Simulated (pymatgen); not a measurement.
# X-ray and neutron powder patterns of CsMnCl₃

CsMnCl₃ (space group R3m, No. 160), a = 7.290 Å and c = 27.480 Å. The two patterns below are simulations from the same structure, for Mo Kα radiation (0.7107 Å) and neutrons of 1.494 Å (without magnetic scattering). The axis d doesn’t depend on the wavelength, so lines of the same planes stand at the same place.

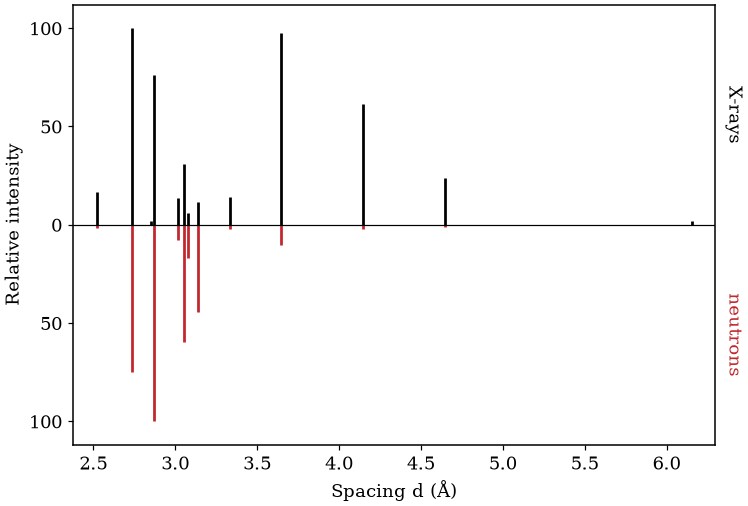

In the range that both cover, (205) (d = 2.737 Å) is the strongest line with X-rays and (024) (d = 2.868 Å) with neutrons. (021) goes from 11 % with X-rays to 44 % with neutrons. (110) goes from 97 % with X-rays to 11 % with neutrons. X-rays scatter from electrons, so Cs with 55 of them outweighs Cl with 17, and the atoms' scattering falls off towards small d. Neutrons scatter from nuclei, without such a fall-off, and with scattering lengths that have nothing to do with the number of electrons: 5.4 fm for Cs, −3.7 fm for Mn and 9.6 fm for Cl. The negative sign of Mn means a phase opposite to that of the other nuclei. The X-ray pattern was computed with the atoms at rest, the neutron pattern with B factors of 0.7 to 1.2 Å². Both patterns are scaled to their strongest line in the range shown; lines under about 0.5 % are missing.

Wall times of the underlying runs (pymatgen, CsMnCl3), all on 1 thread of Arm Neoverse V1, shared host:

| run | wall time |
| --- | --- |
| X-ray powder pattern | 2 s |
| neutron powder pattern | 1.5 s |
